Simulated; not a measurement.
# CH5BrOSi: a short trajectory

Aim: follow CH5BrOSi for 20 steps with a Langevin thermostat (700 K) and see how far bonds stretch and how energy moves between motion and potential.

Computed with an electronic-structure code, Gaussian basis. Level: PBE/def2-SVP.

**1. Structure used throughout**

An earlier PBE0-D4/def2-TZVP relaxation fixed the geometry.

SMILES `O[SiH2]CBr`, 9 atoms, charge 0, spin multiplicity 1.

Atoms are counted from 1 here; the program's logs count them from 0.

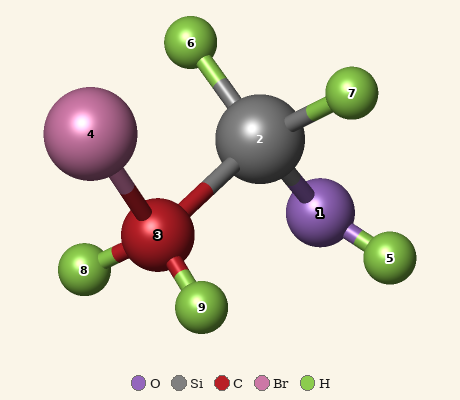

The geometry (oxygen purple, silicon grey, carbon red, bromine pink, hydrogen green); atoms are numbered from 1 in the order of the file.

**2. The run**

in.yaml

```yaml
crystal:
  periodic: [false, false, false]
  atoms:
    - {symbol: O, position_ang: [-0.543458, 1.828451, -0.358088]}
    - {symbol: Si, position_ang: [0.242472, 0.595076, 0.402684]}
    - {symbol: C, position_ang: [-0.293208, -1.074819, -0.265375]}
    - {symbol: Br, position_ang: [0.670716, -2.408938, 0.776816]}
    - {symbol: H, position_ang: [-0.185784, 2.152962, -1.184726]}
    - {symbol: H, position_ang: [-0.131811, 0.669921, 1.831166]}
    - {symbol: H, position_ang: [1.713040, 0.705613, 0.219264]}
    - {symbol: H, position_ang: [-1.355276, -1.274151, -0.130071]}
    - {symbol: H, position_ang: [-0.028092, -1.240515, -1.308870]}
basis:
  gaussian: {orbitals: def2-SVP}
hamiltonian: {xc: {name: PBE}}
md: {timestep: 0.5 fs, n_steps: 20, ensemble: nvt_langevin, temperature: 700, initial_velocities: maxwell_boltzmann, friction: 0.01, seed: 35}
```

The run is started by

```
dft run in.yaml --threads 4 --pin off --events-out ev --progress --plain --max-ram 10444MiB
```

Log, cut to the lines that bear on the results:

```text
Functional definition: PBE
  name "PBE"
  cite "Perdew, Burke & Ernzerhof, Phys. Rev. Lett. 77, 3865 (1996) doi:10.1103/PhysRevLett.77.3865"
  parent pbe
[...]
1132 factors; their error is unknown
[...]
mean field -81058.67844433 eV, -2978.8514892834 hartree, gradient 2.9e-5 eV, S^2 0.000000; 0 other end points of the search recorded, 0 dependent functions left out
[...]
reference -81058.67847834 eV, -2978.8514905333 hartree; 34, 34 occupied and 69, 69 virtual orbitals, 1132 factors
md step     0: t =     0.00 fs  T =   622.2 K  F+E_penalty+E_count = -81058.67844433 eV  E_kin = 0.723856 eV  (27 SCF iters)
[...]
md step     5: t =     2.50 fs  T =   653.5 K  F+E_penalty+E_count = -81058.59314392 eV  E_kin = 0.760231 eV  (29 SCF iters)
[...]
md step    10: t =     5.00 fs  T =   569.4 K  F+E_penalty+E_count = -81058.42031682 eV  E_kin = 0.662407 eV  (27 SCF iters)
[...]
md step    15: t =     7.50 fs  T =   590.6 K  F+E_penalty+E_count = -81058.40135871 eV  E_kin = 0.687083 eV  (29 SCF iters)
[...]
md step    19: t =     9.50 fs  T =   569.8 K  F+E_penalty+E_count = -81058.43398011 eV  E_kin = 0.662819 eV  (28 SCF iters)
[...]
md step    20: t =    10.00 fs  T =   548.8 K  F+E_penalty+E_count = -81058.41275482 eV  E_kin = 0.638429 eV  (28 SCF iters)
Total energy: -81058.41278815 eV, -2978.8417265989 hartree
Atom 0 at    -0.524881     1.958138    -0.234188 Å, force     0.057307    -0.607966     0.303121 eV/Å
Atom 1 at     0.244759     0.558667     0.401932 Å, force    -1.429099    -0.011949     0.207253 eV/Å
Atom 2 at    -0.326829    -1.119732    -0.353753 Å, force     1.418890     0.932457     0.701445 eV/Å
Atom 3 at     0.679116    -2.413271     0.770239 Å, force    -0.271905     0.048024    -0.291158 eV/Å
Atom 4 at    -0.406884     2.163581    -1.185190 Å, force     0.125418    -0.197127     0.406443 eV/Å
Atom 5 at    -0.195453     0.317647     1.888794 Å, force     0.580290     0.738569    -0.908471 eV/Å
Atom 6 at     1.670520     0.639793    -0.011496 Å, force     0.408654    -0.036377     0.353283 eV/Å
Atom 7 at    -1.375863    -1.354454    -0.364068 Å, force    -0.976607    -0.339265     0.061400 eV/Å
Atom 8 at     0.120327    -1.132132    -1.341953 Å, force     0.087052    -0.526366    -0.833316 eV/Å
Dipole moment:    -0.041685     0.133868    -0.440848 e Å
```

Wall time 18 s (4 threads of Intel Xeon 6975P-C, shared host).

**3. The trajectory**

One row in 1; energies are counted from the first frame:

| time (fs) | T (K) | potential (meV) | Si2–H7 (Å) |
| --- | --- | --- | --- |
| 0.0 | 622 | 0.0 | 1.486 |
| 0.5 | 652 | 2.7 | 1.507 |
| 1.0 | 676 | 15.7 | 1.528 |
| 1.5 | 663 | 36.3 | 1.549 |
| 2.0 | 621 | 59.4 | 1.567 |
| 2.5 | 653 | 85.3 | 1.584 |
| 3.0 | 664 | 117.4 | 1.598 |
| 3.5 | 613 | 153.8 | 1.610 |
| 4.0 | 602 | 191.6 | 1.618 |
| 4.5 | 573 | 227.3 | 1.623 |
| 5.0 | 569 | 258.1 | 1.626 |
| 5.5 | 598 | 281.5 | 1.626 |
| 6.0 | 533 | 294.6 | 1.622 |
| 6.5 | 532 | 297.3 | 1.614 |
| 7.0 | 590 | 291.8 | 1.601 |
| 7.5 | 591 | 277.1 | 1.585 |
| 8.0 | 570 | 258.4 | 1.568 |
| 8.5 | 533 | 243.9 | 1.549 |
| 9.0 | 541 | 237.9 | 1.530 |
| 9.5 | 570 | 244.5 | 1.509 |
| 10.0 | 549 | 265.7 | 1.487 |

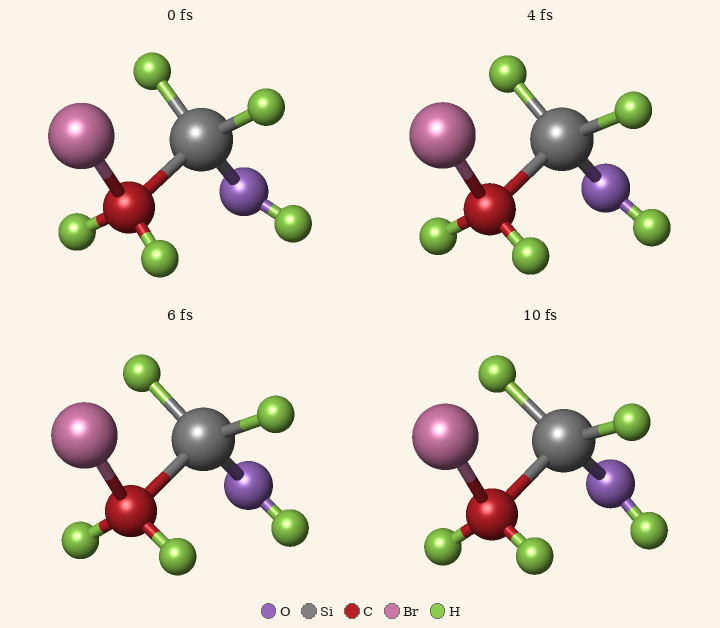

Four frames; sticks are those of the first frame.

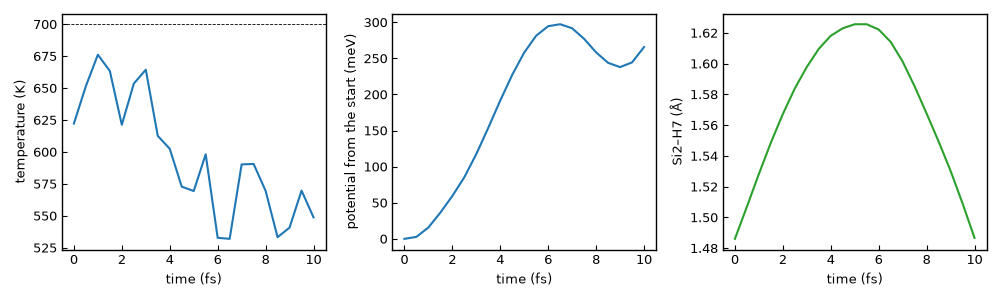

Temperature (the set value dashed), potential energy and the bond that swings most.

Positions (Å) and forces (eV/Å) at 10.0 fs:

```xyz
9

O    -0.525    1.958   -0.234    0.057   -0.608    0.303
Si    0.245    0.559    0.402   -1.429   -0.012    0.207
C    -0.327   -1.120   -0.354    1.419    0.932    0.701
Br    0.679   -2.413    0.770   -0.272    0.048   -0.291
H    -0.407    2.164   -1.185    0.125   -0.197    0.406
H    -0.195    0.318    1.889    0.580    0.739   -0.908
H     1.671    0.640   -0.011    0.409   -0.036    0.353
H    -1.376   -1.354   -0.364   -0.977   -0.339    0.061
H     0.120   -1.132   -1.342    0.087   -0.526   -0.833
```

**4. Summary of results**

```
                         quantity                          value
                           length             20 steps of 0.5 fs
temperature, first and last frame                     622, 549 K
         temperature, second half  mean 561 K, from 532 to 598 K
           swing of the potential                        297 meV
                  range of Si2–H7               1.486 to 1.626 Å
```

In words: The temperature starts at 622 K and ranges from 532 to 676 K; in so small a system it swings widely. The first value differs from the one set because the log counts other degrees of freedom than the draw of velocities did. Si2–H7 swings most, by 0.14 Å; no bond breaks. A run of 10 fs gives no averages.
